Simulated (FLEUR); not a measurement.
Consider Cu.

The calculation's input:

```
<?xml version="1.0" encoding="UTF-8" standalone="no"?>
<fleurInput fleurInputVersion="0.39">
   <comment>
      Cu                                                                                                  
   </comment>
   <calculationSetup>
      <cutoffs Kmax="4.38" Gmax="13.6" GmaxXC="13.6" numbands="0"/>
      <scfLoop itmax="60" minDistance="0.00001" maxIterBroyd="15" imix="Anderson" alpha="0.05" precondParam="0.0" spinf="2.0" sdNocoIR="T"/>
      <coreElectrons ctail="T" frcor="F" kcrel="0" coretail_lmax="0"/>
      <xcFunctional name="wc" relativisticCorrections="F"/>
      <magnetism jspins="1"/>
      <soc l_soc="F" theta="0.0" phi="0.0" spav="F"/>
      <expertModes spex="0" secvar="F"/>
      <geometryOptimization l_f="F" forcealpha="1.0" forcemix="BFGS" epsdisp="0.00001" epsforce="0.00001"/>
      <ldaU l_linMix="F" mixParam="0.05" spinf="1.0"/>
   </calculationSetup>
   <cell>
      <bzIntegration valenceElectrons="19.0" mode="hist" fermiSmearingEnergy="0.00183747">
         <kPointListSelection listName="default-1"/>
         <!-- k-points included here -->
         <xi:include xmlns:xi="http://www.w3.org/2001/XInclude" href="kpts.xml"> </xi:include>
      </bzIntegration>
      <!-- symmetry operations included here -->
      <xi:include xmlns:xi="http://www.w3.org/2001/XInclude" href="sym.xml"> </xi:include>
      <bulkLattice scale="1.0">
         <bravaisMatrix>
            <row-1>    0.0000000000000000     3.4156799702145002     3.4156799702145002</row-1>
            <row-2>    3.4156799702145002     0.0000000000000000     3.4156799702145002</row-2>
            <row-3>    3.4156799702145002     3.4156799702145002     0.0000000000000000</row-3>
         </bravaisMatrix>
      </bulkLattice>
   </cell>
   <atomSpecies>
      <species name="Copper (Cu)" element="Cu" atomicNumber="29">
         <mtSphere radius="2.24" gridPoints="741" logIncrement="0.017"/>
         <atomicCutoffs lmax="9" lnonsphr="7"/>
         <electronConfig flipSpins="F">
            <coreConfig>(1s1/2) (2s1/2) (2p1/2) (2p3/2)</coreConfig>
            <valenceConfig>(3s1/2) (3p1/2) (3p3/2) (4s1/2) (3d3/2) (3d5/2)</valenceConfig>
            <stateOccupation state="(4s1/2)" spinUp="0.500000" spinDown="0.500000"/>
         </electronConfig>
         <energyParameters s="4" p="4" d="3" f="4"/>
         <lo type="SCLO" l="0" n="3" eDeriv="0"/>
         <lo type="SCLO" l="1" n="3" eDeriv="0"/>
         <lo type="SCLO" l="1" n="3" eDeriv="1"/>
         <lo type="SCLO" l="2" n="3" eDeriv="2"/>
         <lo type="SCLO" l="3" n="4" eDeriv="2"/>
      </species>
   </atomSpecies>
   <atomGroups>
      <atomGroup species="Copper (Cu)">
         <relPos label="                   1">.0000000000 .0000000000 .0000000000</relPos>
         <force calculate="T" relaxXYZ="TTT"/>
      </atomGroup>
   </atomGroups>
   <output dos="F" band="F" slice="F">
      <checks vchk="F" cdinf="F"/>
      <bandDOS minEnergy="-.5*Htr" maxEnergy="0.5*Htr" sigma="0.015" storeEVData="T"/>
      <vacuumDOS vacdos="F" integ="F" star="F" nstars="0" locx1="0.0" locy1="0.0" locx2="0.0" locy2="0.0" nstm="0" tworkf="0.0"/>
      <unfoldingBand unfoldBand="F" supercellX="1" supercellY="1" supercellZ="1"/>
      <plotting iplot="0" polar="F">
         <plot TwoD="T" vec1="  1.0  0.0  0.0" vec2="  0.0  1.0  0.0" vec3="  0.0  0.0  1.0" zero="  0.0  0.0  0.0" file="plot"/>
      </plotting>
      <chargeDensitySlicing numkpt="0" minEigenval="0.0" maxEigenval="0.0" nnne="0" pallst="F"/>
      <specialOutput eonly="F"/>
      <moessbauerParams electricFieldGradient="T" isomerShift="T" coreHyperfine="T" valenceHyperfine="T"/>
      <magneticCircularDichroism mcd="F" energyLo="-10.0" energyUp="0.0"/>
   </output>
  <!-- We include the file relax.xml here to enable relaxations (see documentation) -->
  <xi:include xmlns:xi="http://www.w3.org/2001/XInclude" href="relax.xml"> <xi:fallback/> </xi:include>
</fleurInput>
```

Launched as:

```sh
inpgen -f crystal.txt -profile fastHighL; fleur_MPI; fleur_MPI (bands)
```

Below, planes, directions and counts refer to the conventional cell (a = 3.62 Å, b = 3.62 Å, c = 3.62 Å, α = 90.00°, β = 90.00°, γ = 90.00°).

Space group Fm-3m.

Computed with FLEUR Kohn-Sham DFT of a periodic cell, WC, all-electron (FLEUR).

### Predict the electron density between the atoms.

Cu–Cu (2.56 Å): ρ is about 0.27 e/Å³ halfway.

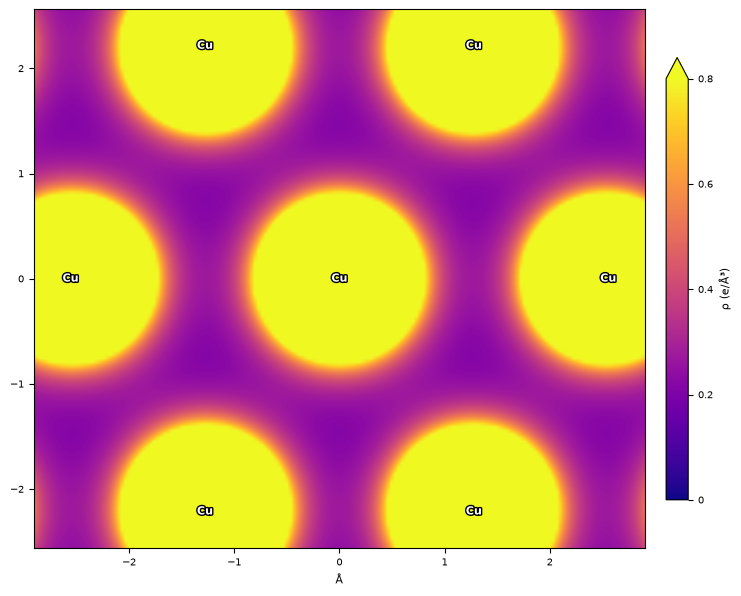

Computed electron density on the (111) plane of the conventional cell. 

Timing: the WC band structure behind this took 12 s on one thread of Arm Neoverse V1. The host was shared with other jobs, which can slow a run.
